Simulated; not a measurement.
**LaAs: band gap under strain**

How does strain move the band edges of the published phase of LaAs, and do the functionals agree on it? States: +4.6 % strain along y alone; +5.7 % strain along x alone.

Code: an electronic-structure code. PAW datasets, plane waves. The values are computed, spin-unpolarised, and not measurements.

## (1) Starting point

The unstrained cell was relaxed with r2SCAN; in each strained cell the atoms were relaxed again with r2SCAN. Names of k-points are those of the unstrained zone, where strain can split equivalent points. First state: +4.6 % strain along y alone.

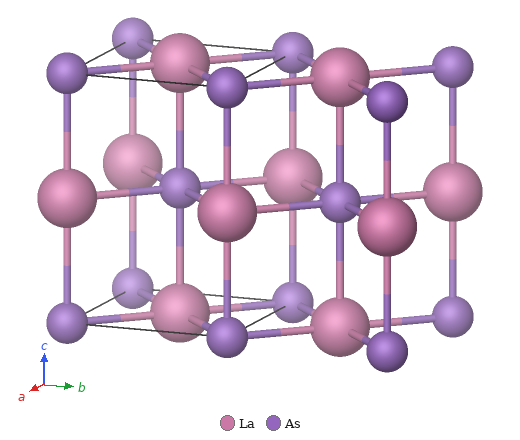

The cell seen slightly off an axis (lanthanum pink, arsenic purple). 1×2×1 conventional cells are drawn.

Coordinates:

```
La As
1.0
     0.00000    3.24441    3.10203
     3.10203    0.00000    3.10203
     3.10203    3.24441    0.00000
La As
1 1
Cartesian
  3.1020 3.2444 3.1020
  0.0000 0.0000 0.0000
```

From earlier runs on the unstrained cell: PBE -0.17 eV, r2SCAN 0.08 eV, HSE06 0.03 eV; a = 6.204 Å.

## (2) +4.6 % strain along y alone: PBE

Contents of input.yaml:

```yaml
crystal:
  lattice:
    - [0.0, 3.244411617, 3.1020285085]
    - [3.1020285085, 0.0, 3.1020285085]
    - [3.1020285085, 3.244411617, 0.0]
  atoms:
    - { symbol: La, position: [0.5, 0.5, 0.5] }
    - { symbol: As, position: [0.0, 0.0, 0.0] }
kpoints:
  mp_grid: { grid: [8, 8, 8] }
  band_path:
    path:
      - [0.0, 0.0, 0.0]
      - [0.5, 0.0, 0.5]
      - [0.625, 0.25, 0.625]
      - [0.375, 0.375, 0.75]
      - [0.5, 0.5, 0.5]
      - [0.5, 0.25, 0.75]
      - [0.0, 0.5, 0.5]
    npoints: 1
hamiltonian:
  xc: pbe
scf:
  occupations: { method: fermi_dirac, width: 0.02 }
  n_extra_bands: 4
output:
  forces: true
  stress: true
  eigenvalues: true
```

The run is started by

```
> dft run input.yaml --threads 4 --pin off --max-ram 4608MiB --backend cpu --events-out ev --progress --plain --runs-dir out
```

Output, shortened:

```text
Warning: RAYON_NUM_THREADS=4 ignored (pool sized by the plan → 4); use --threads N
scf.n_extra_bands = 4 over 13 filled bands (N_el = 26.0): the run solves 17 bands
[...]
Pseudopotentials: kind: paw
Pseudopotential: La, paw, valence charge 11, recommended cutoff 420 eV (normal), La.paw
Pseudopotential: As, paw, valence charge 15, recommended cutoff 420 eV (normal), As.paw
Functional definition: PBE
[...]
Crystal: 2 atoms, lattice volume = 62.439 Å³
Basis set: ecut = 420 eV, 1235 PW (Γ), exchange–correlation on 64×60×64 points (8 copies of the dense FFT grid, shifted against one another)
Bands: 17, of which v1, the nominal top of the filled ones, is band 13 counted from 1 (12 counted from 0)
Symmetry: 16 space group operations
Space group: I4/mmm (ITA 139), of the structure as read, at distance tolerance 4.0e-5 Å
k-points: 59 of 512
[...]
SCF iter   1: F=—  HF=-11109.310465 eV  |F-HF|=—  |Δ(HF+E_count)|=         —  Δρ=9.01e-4  dr2=9.26e-4  ethr=1.77e-3  ⟨swp⟩=4.1  Hψ=4092  notcnv=0
[...]
SCF iter   6: F=-11109.309928 eV  HF=-11109.309928 eV  |F-HF|=2.06e-10  |Δ(HF+E_count)|=   6.76e-8  Δρ=3.92e-6  dr2=4.74e-9  ethr=3.79e-10  ⟨swp⟩=3.1  Hψ=3898  notcnv=0
[...]
NSCF: frozen V_eff on 7 k-points
SCF converged after 6 iterations
Free energy (F): -11109.309928 eV
[...]
E sigma→0 (E₀):  -11109.309817 eV
Entropy (-TS):   -0.000223 eV (-0.112 meV/atom)
Fermi energy:    9.144268 eV
[...]
--- Forces (eV/Å), atoms counted from 1 ---
  atom   1  La     0.00000000    -0.00000000     0.00000000
  atom   2  As    -0.00000000     0.00000000     0.00000000
[...]
--- Stress (GPa, compression-positive) ---
       -1.260595       0.000000      -0.000000
        0.000000      -5.301942      -0.000000
       -0.000000      -0.000000      -1.260595
  P = ⅓ Tr σ = -2.6077 GPa (-26.077 kbar)
--- Band table (eV; the first three rows and the last of 59) ---
  k-point 0: bands = ["-24.8684", "-24.8564", "-24.8564", "-24.8561", "-24.8456", "-23.1840", "-6.7452", "-6.7364", "-6.7364", "-0.6127", "9.1235", "9.2240", "9.2240", "10.5545", "10.8713", "10.8713", "11.2500"]
[...]
```

Run time: 1.3 s. Hardware: 4 threads of Arm Neoverse V1, shared host; peak memory 0.4 GiB.

At the PBE level the bands overlap by 0.10 eV: a metal or semimetal.

Levels at the named points, in eV from the top of band v (v: the last filled band by count, c: the next):

```tsv
point	v−1	v	c	c+1
Γ	0.00	0.00	1.33	1.65
X	-0.28	-0.28	-0.10	2.23
U	-1.51	-1.05	1.18	2.19
K	-1.24	-1.05	1.14	2.13
L	-1.70	-1.69	1.94	2.13
W	-1.43	-1.21	1.83	1.86
```

## (3) +4.6 % strain along y alone: r2SCAN

input.yaml: that of step 2 with these lines changed.

```diff
@@ -21,3 +21,3 @@
 hamiltonian:
-  xc: pbe
+  xc: r2scan
 scf:
```

The run is started by

```
> dft run input.yaml --threads 4 --pin off --max-ram 4608MiB --backend cpu --events-out ev --progress --plain --runs-dir out
```

Output, shortened:

```text
Warning: RAYON_NUM_THREADS=4 ignored (pool sized by the plan → 4); use --threads N
scf.n_extra_bands = 4 over 13 filled bands (N_el = 26.0): the run solves 17 bands
[...]
[... 1 set-up line as earlier in the session ...]
Pseudopotential: La, paw, valence charge 11, recommended cutoff 500 eV (meta_gga), La.paw
Pseudopotential: As, paw, valence charge 15, recommended cutoff 500 eV (meta_gga), As.paw
Functional definition: r2SCAN
[...]
Crystal: 2 atoms, lattice volume = 62.439 Å³
Basis set: ecut = 500 eV, 1555 PW (Γ), exchange–correlation on 144×128×144 points (64 copies of the dense FFT grid, shifted against one another)
Bands: 17, of which v1, the nominal top of the filled ones, is band 13 counted from 1 (12 counted from 0)
[... 2 set-up lines as earlier in the session ...]
k-points: 59 of 512
[...]
SCF iter   6: F=-11132.879826 eV  HF=-11132.879826 eV  |F-HF|=1.35e-8  |Δ(HF+E_count)|=   8.53e-7  Δρ=7.16e-6  dr2=9.40e-9  dr2_τ=2.80e-9  ethr=3.85e-10  ⟨swp⟩=5.3  Hψ=5852  notcnv=0
[...]
NSCF: frozen V_eff on 7 k-points
SCF converged after 6 iterations
Free energy (F): -11132.879826 eV
[...]
E sigma→0 (E₀):  -11132.879801 eV
Entropy (-TS):   -0.000050 eV (-0.025 meV/atom)
Fermi energy:    9.208591 eV
[...]
--- Forces (eV/Å), atoms counted from 1 ---
  atom   1  La     0.00000000    -0.00000000    -0.00000000
  atom   2  As    -0.00000000     0.00000000    -0.00000000
[...]
--- Stress (GPa, compression-positive) ---
       -1.163388       0.000000      -0.000000
        0.000000      -5.478629      -0.000000
       -0.000000      -0.000000      -1.163388
  P = ⅓ Tr σ = -2.6018 GPa (-26.018 kbar)
--- Band table (eV; the first three rows and the last of 59) ---
  k-point 0: bands = ["-25.4835", "-25.4725", "-25.4708", "-25.4708", "-25.4611", "-24.3500", "-7.4799", "-7.4689", "-7.4689", "-1.0633", "9.0298", "9.1425", "9.1425", "10.7447", "11.0676", "11.0676", "11.4661"]
[...]
```

Wall time 3.7 s (4 threads of Arm Neoverse V1, shared host); peak memory 0.59 GiB.

r2SCAN gives an indirect gap of 0.14 eV, from Γ to (0.00, 0.50, 0.50); the least direct gap is 0.45 eV.

Stress along x, y, z: -1.16, -5.48, -1.16 GPa (compression positive).

## (4) +4.6 % strain along y alone: HSE06

input.yaml: that of step 3 with these lines changed.

```diff
@@ -9,3 +9,3 @@
 kpoints:
-  mp_grid: { grid: [8, 8, 8] }
+  mp_grid: { grid: [6, 6, 6] }
   band_path:
@@ -21,3 +21,3 @@
 hamiltonian:
-  xc: r2scan
+  xc: hse06
 scf:
```

The run is started by

```
> dft run input.yaml --threads 4 --pin off --max-ram 4608MiB --backend cpu --events-out ev --progress --plain --runs-dir out
```

Output, shortened:

```text
Warning: output.stress: scf.convergence.dr2_threshold = 1e-7 eV (the SCF's general default) is looser than the 2e-10 eV advised for a printed stress (1e-10 eV for each atom of the cell: 2). What an SCF threshold leaves in a stress goes as its square root, and in the free energy as the [...]
Warning: output.stress: scf.exx.energy_threshold = 1e-6 eV is looser than the 2e-8 eV advised for a stress under a hybrid functional (1e-8 eV for each atom of the cell: 2). Every SCF of the exchange loop can meet its threshold on dr2 while the loop round them stops early: no threshold on [...]
Warning: RAYON_NUM_THREADS=4 ignored (pool sized by the plan → 4); use --threads N
scf.n_extra_bands = 4 over 13 filled bands (N_el = 26.0): the run solves 17 bands
[...]
[... 3 set-up lines as earlier in the session ...]
Functional definition: HSE06
[...]
Crystal: 2 atoms, lattice volume = 62.439 Å³
Basis set: ecut = 420 eV, 1235 PW (Γ), exchange–correlation on 64×60×64 points (8 copies of the dense FFT grid, shifted against one another)
[...]
hybrid outer 2: dexx = +1.531e-6 eV, tail = 3.98e-8 eV, Δε = 1.39e-2 eV (about 4.76e-4 eV left of the loop's levels)
NSCF: frozen V_eff on 7 k-points
hybrid SCF converged: 2 outer / 12 inner (+9 warm-up), last move |dexx| = 1.53e-6 eV, tail = 3.98e-8 eV
Stability not checked: this state was not tested for a lower state beside it, because the functional holds exact exchange (a hybrid, or Hartree-Fock), whose exchange loop this test does not read (fock_operator; see scf.lower_state_search)
Free energy (F): -11115.280323 eV
Frozen-core exchange: fock
[...]
E sigma→0 (E₀):  -11115.280220 eV
Entropy (-TS):   -0.000206 eV (-0.103 meV/atom)
Fermi energy:    9.166274 eV
[...]
--- Forces (eV/Å), atoms counted from 1 ---
  atom   1  La     0.00000000    -0.00000000     0.00000000
  atom   2  As    -0.00000000     0.00000000    -0.00000000
[...]
--- Stress (GPa, compression-positive) ---
       -1.670915       0.000000      -0.000000
        0.000000      -5.921679      -0.000000
       -0.000000      -0.000000      -1.670915
  P = ⅓ Tr σ = -3.0878 GPa (-30.878 kbar)
--- Band table (eV; the first three rows and the last of 30) ---
  k-point 0: bands = ["-28.5124", "-28.5009", "-28.5009", "-28.4985", "-28.4890", "-26.0627", "-8.4654", "-8.4654", "-8.4630", "-1.9282", "9.0107", "9.1155", "9.1155", "10.8146", "11.1701", "11.1701", "11.5048"]
[...]
```

Run time: 69 s. Hardware: 4 threads of Arm Neoverse V1, shared host; peak memory 2.2 GiB.

HSE06 gives an indirect gap of 0.10 eV, from Γ to X; the least direct gap is 0.56 eV.

## (5) +5.7 % strain along x alone: PBE

It is tetragonal, I4/mmm (No. 139); a = 4.387 Å, c = 6.556 Å in the conventional setting, 31.54 Å³ an atom. La has 6 As at 3.10–3.28 Å; As has 6 La at 3.10–3.28 Å.

input.yaml: that of step 4 with these lines changed.

```diff
@@ -2,5 +2,5 @@
   lattice:
-    - [0.0, 3.244411617, 3.1020285085]
-    - [3.1020285085, 0.0, 3.1020285085]
-    - [3.1020285085, 3.244411617, 0.0]
+    - [0.0, 3.1020285085, 3.1020285085]
+    - [3.2782237278, 0.0, 3.1020285085]
+    - [3.2782237278, 3.1020285085, 0.0]
   atoms:
@@ -9,3 +9,3 @@
 kpoints:
-  mp_grid: { grid: [6, 6, 6] }
+  mp_grid: { grid: [8, 8, 8] }
   band_path:
@@ -21,3 +21,3 @@
 hamiltonian:
-  xc: hse06
+  xc: pbe
 scf:
```

The run is started by

```
> dft run input.yaml --threads 4 --pin off --max-ram 4608MiB --backend cpu --events-out ev --progress --plain --runs-dir out
```

Output, shortened:

```text
Warning: RAYON_NUM_THREADS=4 ignored (pool sized by the plan → 4); use --threads N
scf.n_extra_bands = 4 over 13 filled bands (N_el = 26.0): the run solves 17 bands
[...]
[... 4 set-up lines as earlier in the session ...]
[...]
Crystal: 2 atoms, lattice volume = 63.090 Å³
Basis set: ecut = 420 eV, 1251 PW (Γ), exchange–correlation on 60×64×64 points (8 copies of the dense FFT grid, shifted against one another)
Bands: 17, of which v1, the nominal top of the filled ones, is band 13 counted from 1 (12 counted from 0)
[... 2 set-up lines as earlier in the session ...]
k-points: 59 of 512
[...]
SCF iter   6: F=-11109.286764 eV  HF=-11109.286764 eV  |F-HF|=1.06e-9  |Δ(HF+E_count)|=   8.58e-8  Δρ=4.27e-6  dr2=5.99e-9  ethr=3.85e-10  ⟨swp⟩=5.1  Hψ=4304  notcnv=0
[...]
NSCF: frozen V_eff on 7 k-points
SCF converged after 6 iterations
Free energy (F): -11109.286764 eV
[...]
E sigma→0 (E₀):  -11109.286652 eV
Entropy (-TS):   -0.000225 eV (-0.112 meV/atom)
Fermi energy:    9.035839 eV
[...]
--- Forces (eV/Å), atoms counted from 1 ---
  atom   1  La     0.00000000     0.00000000    -0.00000000
  atom   2  As     0.00000000    -0.00000000     0.00000000
[...]
--- Stress (GPa, compression-positive) ---
       -6.083354       0.000000       0.000000
        0.000000      -1.471639      -0.000000
        0.000000      -0.000000      -1.471639
  P = ⅓ Tr σ = -3.0089 GPa (-30.089 kbar)
--- Band table (eV; the first three rows and the last of 59) ---
  k-point 0: bands = ["-24.9928", "-24.9802", "-24.9802", "-24.9774", "-24.9669", "-23.3388", "-6.9043", "-6.8900", "-6.8900", "-0.7147", "8.9893", "9.1052", "9.1052", "10.3876", "10.7729", "10.7729", "11.0411"]
[...]
```

Wall time 1.4 s (4 threads of Arm Neoverse V1, shared host); peak memory 0.4 GiB.

PBE: no gap; the band counted as the lowest empty one dips 0.09 eV below the top of the last filled one.

Band energies at the special points (eV, zero at the top of v, the last band that the electrons fill by count):

```tsv
point	v−1	v	c	c+1
Γ	0.00	0.00	1.28	1.67
X	-0.48	-0.34	-0.09	2.15
U	-1.22	-1.05	1.14	2.09
K	-1.22	-1.05	1.14	2.09
L	-1.69	-1.68	1.92	2.10
W	-1.13	-1.13	1.66	1.66
```

## (6) +5.7 % strain along x alone: r2SCAN

input.yaml: that of step 5 with these lines changed.

```diff
@@ -21,3 +21,3 @@
 hamiltonian:
-  xc: pbe
+  xc: r2scan
 scf:
```

The run is started by

```
> dft run input.yaml --threads 4 --pin off --max-ram 4608MiB --backend cpu --events-out ev --progress --plain --runs-dir out
```

Output, shortened:

```text
Warning: RAYON_NUM_THREADS=4 ignored (pool sized by the plan → 4); use --threads N
scf.n_extra_bands = 4 over 13 filled bands (N_el = 26.0): the run solves 17 bands
[...]
[... 4 set-up lines as earlier in the session ...]
[...]
Crystal: 2 atoms, lattice volume = 63.090 Å³
Basis set: ecut = 500 eV, 1563 PW (Γ), exchange–correlation on 128×144×144 points (64 copies of the dense FFT grid, shifted against one another)
Bands: 17, of which v1, the nominal top of the filled ones, is band 13 counted from 1 (12 counted from 0)
[... 2 set-up lines as earlier in the session ...]
k-points: 59 of 512
[...]
SCF iter   6: F=-11132.855792 eV  HF=-11132.855792 eV  |F-HF|=1.26e-8  |Δ(HF+E_count)|=   7.55e-7  Δρ=7.85e-6  dr2=1.39e-8  dr2_τ=2.85e-9  ethr=3.85e-10  ⟨swp⟩=5.3  Hψ=5848  notcnv=0
[...]
NSCF: frozen V_eff on 7 k-points
SCF converged after 6 iterations
Free energy (F): -11132.855792 eV
[...]
E sigma→0 (E₀):  -11132.855773 eV
Entropy (-TS):   -0.000037 eV (-0.019 meV/atom)
Fermi energy:    9.098237 eV
[...]
--- Forces (eV/Å), atoms counted from 1 ---
  atom   1  La     0.00000000    -0.00000000     0.00000000
  atom   2  As     0.00000000    -0.00000000    -0.00000000
[...]
--- Stress (GPa, compression-positive) ---
       -6.334002       0.000000       0.000000
        0.000000      -1.399322       0.000000
        0.000000       0.000000      -1.399322
  P = ⅓ Tr σ = -3.0442 GPa (-30.442 kbar)
--- Band table (eV; the first three rows and the last of 59) ---
  k-point 0: bands = ["-25.6097", "-25.5965", "-25.5965", "-25.5957", "-25.5843", "-24.5073", "-7.6418", "-7.6245", "-7.6245", "-1.1654", "8.8939", "9.0242", "9.0242", "10.5761", "10.9687", "10.9687", "11.2554"]
[...]
```

Run time: 3.8 s. Hardware: 4 threads of Arm Neoverse V1, shared host; peak memory 0.59 GiB.

The r2SCAN gap is 0.16 eV and indirect (Γ to X), with 0.46 eV as the least direct one.

Stress along x, y, z: -6.33, -1.40, -1.40 GPa (compression positive).

## (7) +5.7 % strain along x alone: HSE06

input.yaml: that of step 6 with these lines changed.

```diff
@@ -9,3 +9,3 @@
 kpoints:
-  mp_grid: { grid: [8, 8, 8] }
+  mp_grid: { grid: [6, 6, 6] }
   band_path:
@@ -21,3 +21,3 @@
 hamiltonian:
-  xc: r2scan
+  xc: hse06
 scf:
@@ -29 +29,5 @@
   eigenvalues: true
+  write_density: true
+  write_potential: true
+  elf: true
+  volumetric_format: npy
```

The run is started by

```
> dft run input.yaml --threads 4 --pin off --max-ram 4608MiB --backend cpu --events-out ev --progress --plain --runs-dir out
```

Output, shortened:

```text
Warning: output.stress: scf.convergence.dr2_threshold = 1e-7 eV (the SCF's general default) is looser than the 2e-10 eV advised for a printed stress (1e-10 eV for each atom of the cell: 2). What an SCF threshold leaves in a stress goes as its square root, and in the free energy as the [...]
Warning: output.stress: scf.exx.energy_threshold = 1e-6 eV is looser than the 2e-8 eV advised for a stress under a hybrid functional (1e-8 eV for each atom of the cell: 2). Every SCF of the exchange loop can meet its threshold on dr2 while the loop round them stops early: no threshold on [...]
Warning: RAYON_NUM_THREADS=4 ignored (pool sized by the plan → 4); use --threads N
scf.n_extra_bands = 4 over 13 filled bands (N_el = 26.0): the run solves 17 bands
[...]
[... 4 set-up lines as earlier in the session ...]
[...]
Crystal: 2 atoms, lattice volume = 63.090 Å³
Basis set: ecut = 420 eV, 1251 PW (Γ), exchange–correlation on 60×64×64 points (8 copies of the dense FFT grid, shifted against one another)
[...]
hybrid outer 2: dexx = +1.407e-6 eV, tail = 2.86e-8 eV, Δε = 1.35e-2 eV (about 3.97e-4 eV left of the loop's levels)
NSCF: frozen V_eff on 7 k-points
hybrid SCF converged: 2 outer / 11 inner (+8 warm-up), last move |dexx| = 1.41e-6 eV, tail = 2.86e-8 eV
Stability not checked: this state was not tested for a lower state beside it, because the functional holds exact exchange (a hybrid, or Hartree-Fock), whose exchange loop this test does not read (fock_operator; see scf.lower_state_search)
Free energy (F): -11115.254563 eV
Frozen-core exchange: fock
[...]
E sigma→0 (E₀):  -11115.254490 eV
Entropy (-TS):   -0.000145 eV (-0.073 meV/atom)
Fermi energy:    9.056536 eV
[...]
--- Forces (eV/Å), atoms counted from 1 ---
  atom   1  La     0.00000000    -0.00000000     0.00000000
  atom   2  As     0.00000000    -0.00000000    -0.00000000
[...]
--- Stress (GPa, compression-positive) ---
       -6.742370       0.000000       0.000000
        0.000000      -1.894051       0.000000
        0.000000       0.000000      -1.894051
  P = ⅓ Tr σ = -3.5102 GPa (-35.102 kbar)
--- Band table (eV; the first three rows and the last of 30) ---
  k-point 0: bands = ["-28.6378", "-28.6256", "-28.6256", "-28.6203", "-28.6108", "-26.2221", "-8.6245", "-8.6234", "-8.6234", "-2.0270", "8.8769", "8.9960", "8.9960", "10.6420", "11.0743", "11.0743", "11.2822"]
[...]
```

Wall time 75 s (4 threads of Arm Neoverse V1, shared host); peak memory 2.4 GiB.

HSE06 gives an indirect gap of 0.12 eV, from Γ to (0.00, 0.50, 0.50); the least direct gap is 0.56 eV.

## (8) What strain did

Least gap in eV (negative: overlap), with the change from the unstrained cell in brackets:

| state | volume change (%) | PBE | r2SCAN | HSE06 |
| --- | --- | --- | --- | --- |
| +4.6 % strain along y alone | +4.6 | -0.10 (+0.07) | 0.14 (+0.06) | 0.10 (+0.07) |
| +5.7 % strain along x alone | +5.7 | -0.09 (+0.08) | 0.16 (+0.08) | 0.12 (+0.09) |

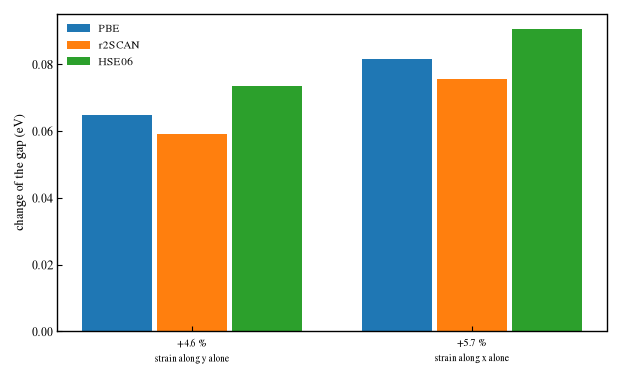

Change of the gap from the unstrained cell, by state and level of theory.

**Reading.** With HSE06, of the states in the table +5.7 % strain along x alone shifts the gap most, by +0.091 eV. PBE and HSE06 differ by 0.20 eV on the unstrained gap, and by at most 0.01 eV on its change. Under +4.6 % strain along y alone and under +5.7 % strain along x alone PBE gives no gap, or under 0.02 eV, while HSE06 has one. Spin-orbit coupling is left out of the table, though the cell holds La (Z = 57); in an element this heavy it can shift bands and gaps by tenths of an eV.
